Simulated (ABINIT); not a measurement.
# Quasiparticle gap of AlP (P6_3mc) in ABINIT, part 2 of 3

Aim: the G0W0 gap of AlP (P6_3mc) on LDA, step by step.

ABINIT 10.8.3; LDA and many-body steps on it, plane waves. Known limits of the many-body steps: not at the basis limit; coarse k mesh.

So far. Step 2 (Ground state): The gap is indirect, with the least direct gap 0.45 eV higher.

## Step 3: Bands along the symmetry lines

Level of this step: DFT, LDA, plane waves, norm-conserving pseudopotentials (ABINIT).

Levels along a band path, at the cheap level, show where the edges lie and whether the meshes to come will hold them.

run.abi

```
acell 3*1.0 Angstrom
rprim 
  3.863482788917 0.000000000021 0.000000000000
  -1.931741394477 3.345874242275 0.000000000000
  0.000000000000 0.000000000000 6.341443150000
ntypat 2
znucl 13 15
natom 4
typat 1 1 2 2
xred 
  0.333333333333 0.666666666667 0.000069000000
  0.666666666667 0.333333333333 0.500069000000
  0.333333333333 0.666666666667 0.374931000000
  0.666666666667 0.333333333333 0.874931000000
pp_dirpath "pseudos"
pseudos "Al.upf, P.upf"
ecut 18
iscf -2
irdden 1
kptopt 0
nkpt 75
kpt 
  0.00000000 0.00000000 0.00000000
  0.06250000 0.00000000 0.00000000
  0.12500000 0.00000000 0.00000000
  0.18750000 0.00000000 0.00000000
  0.25000000 0.00000000 0.00000000
  0.31250000 0.00000000 0.00000000
  0.37500000 0.00000000 0.00000000
  0.43750000 0.00000000 0.00000000
  0.50000000 0.00000000 0.00000000
  0.47916667 0.04166667 0.00000000
  0.45833333 0.08333333 0.00000000
  0.43750000 0.12500000 0.00000000
  0.41666666 0.16666666 0.00000000
  0.39583333 0.20833333 0.00000000
  0.37500000 0.25000000 0.00000000
  0.35416666 0.29166666 0.00000000
  0.33333333 0.33333333 0.00000000
  0.29166666 0.29166666 0.00000000
  0.25000000 0.25000000 0.00000000
  0.20833333 0.20833333 0.00000000
  0.16666666 0.16666666 0.00000000
  0.12500000 0.12500000 0.00000000
  0.08333333 0.08333333 0.00000000
  0.04166667 0.04166667 0.00000000
  0.00000000 0.00000000 0.00000000
  0.00000000 0.00000000 0.06250000
  0.00000000 0.00000000 0.12500000
  0.00000000 0.00000000 0.18750000
  0.00000000 0.00000000 0.25000000
  0.00000000 0.00000000 0.31250000
  0.00000000 0.00000000 0.37500000
  0.00000000 0.00000000 0.43750000
  0.00000000 0.00000000 0.50000000
  0.06250000 0.00000000 0.50000000
  0.12500000 0.00000000 0.50000000
  0.18750000 0.00000000 0.50000000
  0.25000000 0.00000000 0.50000000
  0.31250000 0.00000000 0.50000000
  0.37500000 0.00000000 0.50000000
  0.43750000 0.00000000 0.50000000
  0.50000000 0.00000000 0.50000000
  0.47916667 0.04166667 0.50000000
  0.45833333 0.08333333 0.50000000
  0.43750000 0.12500000 0.50000000
  0.41666666 0.16666666 0.50000000
  0.39583333 0.20833333 0.50000000
  0.37500000 0.25000000 0.50000000
  0.35416666 0.29166666 0.50000000
  0.33333333 0.33333333 0.50000000
  0.29166666 0.29166666 0.50000000
  0.25000000 0.25000000 0.50000000
  0.20833333 0.20833333 0.50000000
  0.16666666 0.16666666 0.50000000
  0.12500000 0.12500000 0.50000000
  0.08333333 0.08333333 0.50000000
  0.04166667 0.04166667 0.50000000
  0.00000000 0.00000000 0.50000000
  0.50000000 0.00000000 0.50000000
  0.50000000 0.00000000 0.43750000
  0.50000000 0.00000000 0.37500000
  0.50000000 0.00000000 0.31250000
  0.50000000 0.00000000 0.25000000
  0.50000000 0.00000000 0.18750000
  0.50000000 0.00000000 0.12500000
  0.50000000 0.00000000 0.06250000
  0.50000000 -0.00000000 0.00000000
  0.33333333 0.33333333 0.50000000
  0.33333333 0.33333333 0.43750000
  0.33333333 0.33333333 0.37500000
  0.33333333 0.33333333 0.31250000
  0.33333333 0.33333333 0.25000000
  0.33333333 0.33333333 0.18750000
  0.33333333 0.33333333 0.12500000
  0.33333333 0.33333333 0.06250000
  0.33333333 0.33333333 0.00000000
istwfk *1
nband 19
nbdbuf 6
tolwfr 1e-07
nstep 50
prtwf 0
prtvol 0
indata_prefix "in"
outdata_prefix "out"
tmpdata_prefix "tmp"
```

Launch:

```sh
> OMP_NUM_THREADS=1 mpirun -n 4 abinit run.abi > log
```

Numbers of over 12 decimals in the logs are rounded to 6 here.

The log of the run:

```text
.Version 10.8.3 of ABINIT. v10.8.2 released Aug 2026.

 Symmetries : space group P6_3 m c (#186); Bravais hP (primitive hexag.)
[... echo of the input left out ...]
== DATASET  1 ==================================================================
-   mpi_nproc: 4, omp_nthreads: 1 (-1 if OMP is not activated)

--- !DatasetInfo
iteration_state: {dtset: 1, }
dimensions: {natom: 4, nkpt: 75, mband: 19, nsppol: 1, nspinor: 1, nspden: 1, mpw: 2045, }
cutoff_energies: {ecut:  18.0, pawecutdg:  -1.0, }
electrons: {nelect:   1.60000000E+01, charge:   0.00000000E+00, occopt:   1.00000000E+00, tsmear:   1.00000000E-02, }

 Real(R)+Recip(G) space primitive vectors, cartesian coordinates (Bohr,Bohr^-1):
 R(1)=  7.3009244  0.0000000  0.0000000  G(1)=  0.1369690  0.0790791  0.0000000
 R(2)= -3.6504622  6.3227860  0.0000000  G(2)=  0.0000000  0.1581581  0.0000000
 R(3)=  0.0000000  0.0000000 11.9835908  G(3)=  0.0000000  0.0000000  0.0834474
 Unit cell volume ucvol=  5.5318870E+02 bohr^3
 Angles (23,13,12)=  9.00000000E+01  9.00000000E+01  1.20000000E+02 degrees

 getcut: wavevector=  0.0000  0.0000  0.0000  ngfft=  30  30  48
         ecut(hartree)=     18.000   => boxcut(ratio)=   2.09726

--- Pseudopotential description ------------------------------------------------
- Al Generated using ONCVPSP code by D. R. Hamann
- 13.00000   3.00000  180309                  znucl, zion, pspdat
12 -1012 2 -1 1854                            pspcod,pspxc,lmax,lloc,mmax
     nproj     2     2     2
  pspatm : epsatm=    0.57439143
         --- l  ekb(1:nproj) -->
             0    5.725870    0.726131
             1    6.190420    0.914022
             2   -4.229503   -0.925599
 pspatm: atomic psp has been read  and splines computed

- P Generated using ONCVPSP code by D. R. Hamann
- 15.00000   5.00000  180309                  znucl, zion, pspdat
12 -1012 2 -1 1298                            pspcod,pspxc,lmax,lloc,mmax
     nproj     2     2     2
  pspatm : epsatm=    7.03163270
         --- l  ekb(1:nproj) -->
[...]
pspatm: atomic psp has been read  and splines computed

--------------------------------------------------------------------------------

================================================================================
 prteigrs : about to open file out_EIG
 Non-SCF case, kpt    1 (  0.00000  0.00000  0.00000), residuals and eigenvalues=
  6.32E-08  3.59E-08  3.95E-08  5.07E-08  5.26E-08  7.74E-08  1.87E-08  3.65E-08
  8.56E-08  5.03E-08  6.01E-08  4.85E-08  2.72E-08  8.12E-08  1.44E-07  6.69E-07
[...]
-2.7416E-01 -2.1250E-01 -5.6472E-02  1.1733E-01  1.1733E-01  1.4737E-01
  1.5160E-01  1.5160E-01  2.3453E-01  2.6361E-01  3.0418E-01  3.0418E-01
  3.2185E-01  3.6178E-01  3.6178E-01  4.1402E-01  4.1402E-01  4.8003E-01
  4.9641E-01
 Non-SCF case, kpt    2 (  0.06250  0.00000  0.00000), residuals and eigenvalues=
[...]
4.9386E-01
 Non-SCF case, kpt    3 (  0.12500  0.00000  0.00000), residuals and eigenvalues=
[...]
5.2951E-01
[...]
Non-SCF case, kpt   74 (  0.33333  0.33333  0.06250), residuals and eigenvalues=
[...]
4.8414E-01
 Non-SCF case, kpt   75 (  0.33333  0.33333  0.00000), residuals and eigenvalues=
[...]
5.5162E-02  6.1279E-02  2.2885E-01  3.7239E-01  3.7239E-01  3.7427E-01
  3.8796E-01  3.8796E-01  4.2825E-01  4.2825E-01  4.5099E-01  4.8329E-01
  4.8385E-01

--- !ResultsGS
iteration_state: {dtset: 1, }
comment   : Summary of ground state results
lattice_vectors:
- [  7.3009244,   0.0000000,   0.0000000, ]
- [ -3.6504622,   6.3227860,   0.0000000, ]
- [  0.0000000,   0.0000000,  11.9835908, ]
lattice_lengths: [   7.30092,    7.30092,   11.98359, ]
lattice_angles: [ 90.000,  90.000, 120.000, ] # degrees, (23, 13, 12)
lattice_volume:   5.5318870E+02
convergence: {deltae:  0.000E+00, res2:  0.000E+00, residm:  9.977E-08, diffor:  0.000E+00, }
etotal    :  -1.87230185E+01
entropy   :   0.00000000E+00
fermie    :   1.51598032E-01
cartesian_stress_tensor: null
pressure_GPa: null
xred      :
- [  3.3333E-01,   6.6667E-01,   6.9000E-05, Al]
- [  6.6667E-01,   3.3333E-01,   5.0007E-01, Al]
- [  3.3333E-01,   6.6667E-01,   3.7493E-01,  P]
- [  6.6667E-01,   3.3333E-01,   8.7493E-01,  P]
cartesian_forces: null
force_length_stats: {min: null, max: null, mean: null, }

 Integrated electronic density in atomic spheres:
 ------------------------------------------------
 Atom  Sphere_radius  Integrated_density
[...]
================================================================================

 ----iterations are completed or convergence reached----

 Mean square residual over all n,k,spin=   51.520E-09; max=  99.769E-09
 reduced coordinates (array xred) for    4 atoms
[...]
cartesian coordinates (angstrom) at end:
    1     -1.233e-11     2.230583     0.00043756
    2      1.931741     1.115291     3.171159
    3     -1.233e-11     2.230583     2.377604
    4      1.931741     1.115291     5.548325
 length scales=  1.889726125908  1.889726125908  1.889726125908 bohr
              =  1.000000000000  1.000000000000  1.000000000000 angstroms
 prteigrs : about to open file out_EIG
 Eigenvalues (hartree) for nkpt=  75  k points:
 kpt#   1, nband= 19, wtk=  1.00000, kpt=  0.0000  0.0000  0.0000 (reduced coord)
[...]
kpt#   2, nband= 19, wtk=  1.00000, kpt=  0.0625  0.0000  0.0000 (reduced coord)
[...]
kpt#   3, nband= 19, wtk=  1.00000, kpt=  0.1250  0.0000  0.0000 (reduced coord)
[...]
kpt#  74, nband= 19, wtk=  1.00000, kpt=  0.3333  0.3333  0.0625 (reduced coord)
[...]
0.45014    0.48329    0.48414
 kpt#  75, nband= 19, wtk=  1.00000, kpt=  0.3333  0.3333  0.0000 (reduced coord)
  -0.19496   -0.19496   -0.02009   -0.02009   -0.00073    0.05516    0.05516    0.06128
   0.22885    0.37239    0.37239    0.37427    0.38796    0.38796    0.42825    0.42825
   0.45099    0.48329    0.48385

== END DATASET(S) ==============================================================
================================================================================

 -outvars: echo values of variables after computation  --------
            nband          19
             nkpt          75
          spgroup         186
 [... the other variables as echoed above ...]

 Calculation completed.
```

Wall time 12 s (4 MPI ranks of Arm Neoverse V1, shared host); peak memory 0.28 GiB; 48 s of CPU time.

Numbers from this step:

| Quantity | Value |
| --- | --- |
| gap | 1.808 eV |
| k of the valence top | 0, 0, 0 |
| k of the conduction bottom | 0.5, 0, 0 |
| least direct gap | 2.257 eV |

The gap is 1.808 eV, as in the run before at this level.

Electronic bands along the path, in eV, zero at the top of the highest filled band; v1 is the highest filled band, c1 the lowest empty one:

| point | v4 | v3 | v2 | v1 | c1 | c2 | c3 | c4 |
| --- | --- | --- | --- | --- | --- | --- | --- | --- |
| Γ | -0.93 | -0.12 | 0.00 | 0.00 | 2.26 | 3.05 | 4.15 | 4.15 |
| M | -3.54 | -2.20 | -2.07 | -0.86 | 1.81 | 3.27 | 3.87 | 4.65 |
| K | -4.15 | -2.62 | -2.62 | -2.46 | 2.10 | 6.01 | 6.01 | 6.06 |
| Γ | -0.93 | -0.12 | 0.00 | 0.00 | 2.26 | 3.05 | 4.15 | 4.15 |
| A | -0.51 | -0.51 | -0.51 | -0.51 | 3.08 | 3.08 | 4.67 | 4.67 |
| L | -1.67 | -1.67 | -1.64 | -1.64 | 2.17 | 2.17 | 3.18 | 3.18 |
| H | -3.49 | -3.49 | -1.24 | -1.24 | 2.99 | 2.99 | 4.60 | 4.60 |
| A | -0.51 | -0.51 | -0.51 | -0.51 | 3.08 | 3.08 | 4.67 | 4.67 |
| jump to L | -1.67 | -1.67 | -1.64 | -1.64 | 2.17 | 2.17 | 3.18 | 3.18 |
| M | -3.54 | -2.20 | -2.07 | -0.86 | 1.81 | 3.27 | 3.87 | 4.65 |
| jump to H | -3.49 | -3.49 | -1.24 | -1.24 | 2.99 | 2.99 | 4.60 | 4.60 |
| K | -4.15 | -2.62 | -2.62 | -2.46 | 2.10 | 6.01 | 6.01 | 6.06 |

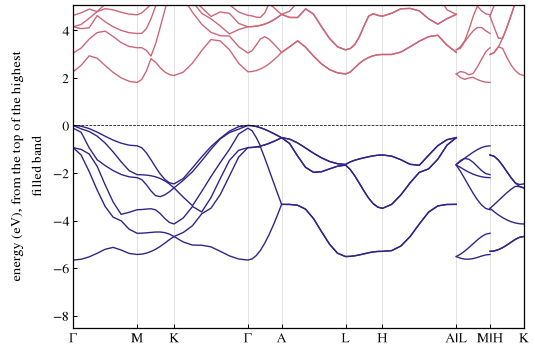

Electronic bands along the path; lines of filled and empty bands in two colours.

## Step 4: Empty states on the mesh, 3×3×2 mesh, 465 bands

The sums over transitions need many empty states on a uniform mesh; this step solves for them.

run.abi

```
acell 3*1.0 Angstrom
rprim 
  3.863482788917 0.000000000021 0.000000000000
  -1.931741394477 3.345874242275 0.000000000000
  0.000000000000 0.000000000000 6.341443150000
ntypat 2
znucl 13 15
natom 4
typat 1 1 2 2
xred 
  0.333333333333 0.666666666667 0.000069000000
  0.666666666667 0.333333333333 0.500069000000
  0.333333333333 0.666666666667 0.374931000000
  0.666666666667 0.333333333333 0.874931000000
pp_dirpath "pseudos"
pseudos "Al.upf, P.upf"
ecut 18
ngkpt 3 3 2
nshiftk 1
shiftk 0 0 0
kptopt 1
chksymbreak 0
irdden 1
istwfk *1
nband 465
prtvol 0
optdriver 6
gwr_task "HDIAGO"
paral_kgb 0
occopt 1
indata_prefix "in"
outdata_prefix "out"
tmpdata_prefix "tmp"
```

The log of the run:

```text
[banner, memory and clock lines left out]
.Version 10.8.3 of ABINIT. v10.8.2 released Aug 2026.

 Symmetries : space group P6_3 m c (#186); Bravais hP (primitive hexag.)
[... echo of the input left out ...]
== DATASET  1 ==================================================================
-   mpi_nproc: 4, omp_nthreads: 1 (-1 if OMP is not activated)

--- !DatasetInfo
iteration_state: {dtset: 1, }
dimensions: {natom: 4, nkpt: 6, mband: 465, nsppol: 1, nspinor: 1, nspden: 1, mpw: 2040, }
cutoff_energies: {ecut:  18.0, pawecutdg:  -1.0, }
electrons: {nelect:   1.60000000E+01, charge:   0.00000000E+00, occopt:   1.00000000E+00, tsmear:   1.00000000E-02, }

.Using double precision arithmetic; gwpc =  8

- Reading GS density from: in_DEN

--- Pseudopotential description ------------------------------------------------
- Al Generated using ONCVPSP code by D. R. Hamann
- 13.00000   3.00000  180309                  znucl, zion, pspdat
12 -1012 2 -1 1854                            pspcod,pspxc,lmax,lloc,mmax
     nproj     2     2     2
  pspatm : epsatm=    0.57439143
         --- l  ekb(1:nproj) -->
             0    5.725870    0.726131
             1    6.190420    0.914022
             2   -4.229503   -0.925599
 pspatm: atomic psp has been read  and splines computed

- P Generated using ONCVPSP code by D. R. Hamann
- 15.00000   5.00000  180309                  znucl, zion, pspdat
12 -1012 2 -1 1298                            pspcod,pspxc,lmax,lloc,mmax
     nproj     2     2     2
  pspatm : epsatm=    7.03163270
         --- l  ekb(1:nproj) -->
             0    6.795192    1.078292
             1    3.452929    0.907117
             2   -3.024864   -0.802189
 pspatm: atomic psp has been read  and splines computed

   2.43392772E+02                                ecore*ucvol(ha*bohr**3)

 Total charge density [el/Bohr^3]
)     Maximum=    1.2380E-01  at reduced coord.    0.8667    0.4333    0.9167
)     Minimum=    9.8850E-04  at reduced coord.    0.3333    0.6667    0.3750
   Integrated=    1.6000E+01

 === KS gaps after direct diagonalization ===
 Indirect band gap semiconductor
 Fundamental gap:     2.102 (eV)
   VBM:     4.125 (eV) at k: [ 0.0000E+00,  0.0000E+00,  0.0000E+00]
   CBM:     6.227 (eV) at k: [ 3.3333E-01,  3.3333E-01,  0.0000E+00]
 Direct gap:         2.257 (eV) at k: [ 0.0000E+00,  0.0000E+00,  0.0000E+00]

== END DATASET(S) ==============================================================

 -outvars: echo values of variables after computation  --------
           etotal      0.0000000000E+00
            nband         465
             nkpt           6
          spgroup         186
 [... the other variables as echoed above ...]

 Calculation completed.
```

Run time: 18 s. Hardware: 4 MPI ranks; peak memory 1.1 GiB.

Numbers from this step:

```yaml
gap: 2.102 eV
k_of_the_valence_top: 0, 0, 0
k_of_the_conduction_bottom: 0.3333, 0.3333, 0
least_direct_gap: 2.257 eV
k_points_computed: 6
lowest_point_of_the_top_converged_band_above_the_valence_top: 166.2159 eV
```

On this mesh the gap is 2.102 eV. The earlier step found 1.808 eV, so this mesh misses an edge.

## Step 5: Screening, 3×3×2 mesh, 457 bands, screening to 244.9 eV

The RPA dielectric matrix is built and inverted for each q.

This step: RPA screening on LDA, plane waves, norm-conserving pseudopotentials.

Edit run.abi of step 4 so:

```diff
@@ -22,10 +22,11 @@
 chksymbreak 0
-irdden 1
 istwfk *1
-nband 465
-prtvol 0
-optdriver 6
-gwr_task "HDIAGO"
-paral_kgb 0
 occopt 1
+irdwfk 1
+optdriver 3
+nband 457
+ecuteps 9
+inclvkb 2
+awtr 1
+symchi 1
 indata_prefix "in"
```

The log of the run:

```text
.Version 10.8.3 of ABINIT. v10.8.2 released Aug 2026.

 Symmetries : space group P6_3 m c (#186); Bravais hP (primitive hexag.)
[... echo of the input left out ...]
== DATASET  1 ==================================================================
-   mpi_nproc: 4, omp_nthreads: 1 (-1 if OMP is not activated)

--- !DatasetInfo
iteration_state: {dtset: 1, }
dimensions: {natom: 4, nkpt: 6, mband: 457, nsppol: 1, nspinor: 1, nspden: 1, mpw: 2040, }
cutoff_energies: {ecut:  18.0, pawecutdg:  -1.0, }
electrons: {nelect:   1.60000000E+01, charge:   0.00000000E+00, occopt:   1.00000000E+00, tsmear:   1.00000000E-02, }

 SCREENING: Calculation of the susceptibility and dielectric matrices

 Based on a program developped by R.W. Godby, V. Olevano, G. Onida, and L. Reining.
 Incorporated in ABINIT by V. Olevano, G.-M. Rignanese, and M. Torrent.
.Using double precision arithmetic ; gwpc =  8

[... cell and pseudopotentials left out ...]
--------------------------------------------------------------------------------

 ==== K-mesh for the wavefunctions ====
 Number of points in the irreducible wedge :     6
[... list of points left out ...]
 Together with 12 symmetry operations and time-reversal symmetry
 yields    18 points in the full Brillouin Zone.

 ==== Q-mesh for the screening function ====
 Number of points in the irreducible wedge :     6
[... list of points left out ...]
 Together with 12 symmetry operations and time-reversal symmetry
 yields    18 points in the full Brillouin Zone.

 setmesh: FFT mesh size selected  =    24x   24x   40
          total number of points  =        23040

 vcoul_init : cutoff-mode = AUXILIARY_FUNCTION
 q-points for optical limit:   1
     1)      0.000010    0.000020    0.000030

- screening: taking advantage of time-reversal symmetry
- Maximum band index for partially occupied states nbvw = 8
- Remaining bands to be divided among processors   nbcw = 449
- Number of bands treated by each node ~112

 Number of electrons calculated from density =   16.0000; Expected =   16.0000
 average of density, n =  0.028923
 r_s =    2.0209
 omega_plasma =   16.4051 [eV]

 calculating chi0 at frequencies [eV] :
  1    0.000000E+00    0.000000E+00
  2    0.000000E+00    1.640510E+01

--------------------------------------------------------------------------------
  q-point number  1        q = ( 0.000000, 0.000000, 0.000000) [r.l.u.]
--------------------------------------------------------------------------------
[... chi0 elements left out ...]
 For q-point:  0.000010 0.000020 0.000030
  dielectric constant =  11.8831
  dielectric constant without local fields =  13.5864

  Average fulfillment of the sum rule on Im[epsilon] for q-point    1 :     93.88  [%]
[... wings left out ...]
  q-point number  2        q = ( 0.333333, 0.000000, 0.000000) [r.l.u.]
--------------------------------------------------------------------------------
[... chi0 elements left out ...]
  Average fulfillment of the sum rule on Im[epsilon] for q-point    2 :     94.10  [%]

 [... 4 further q-points ...]
```

Elapsed: 85 s, on 4 MPI ranks; peak memory 1.5 GiB.

This step gave:

| Item | Value |
| --- | --- |
| ε∞ with local fields, on this mesh, along the program's q direction | 11.88 |
| the same without local fields | 13.59 |
| plasma frequency | 16.41 eV |
| plane waves in the screening matrix | 701 |

Local fields lower ε∞ by 13 %. On a Γ-centred mesh this coarse the value itself is usually too large, while a short band sum pulls it down.

(Part 2 of 3 ends here.)

[Paths, hosts, dates, memory and timing lines, banners, echoed tables and standing remarks are left out of the program output.]

[Logs are printed without paths, hosts, clocks, repeated set-up lines and the standing remarks that a program may print on its own settings, such as how far it seeks lower states.]

[Runs of the session that timed out or met a known fault of the program may be left out.]

[Hosts, paths, dates, database ids (printed as entryN), source tags and the programs' standing remarks are cut or masked in the printed files.]

[G0W0 gaps are taken among the corrected bands and points alone; a level outside them can change the order at an edge.]

[Where the unnamed code stands beside ABINIT at settings called matched, ABINIT's density can come from a denser mesh and the files from another edition; pairs whose starting gaps differed by over 0.03 eV were left out, so agreement reads better than it is.]
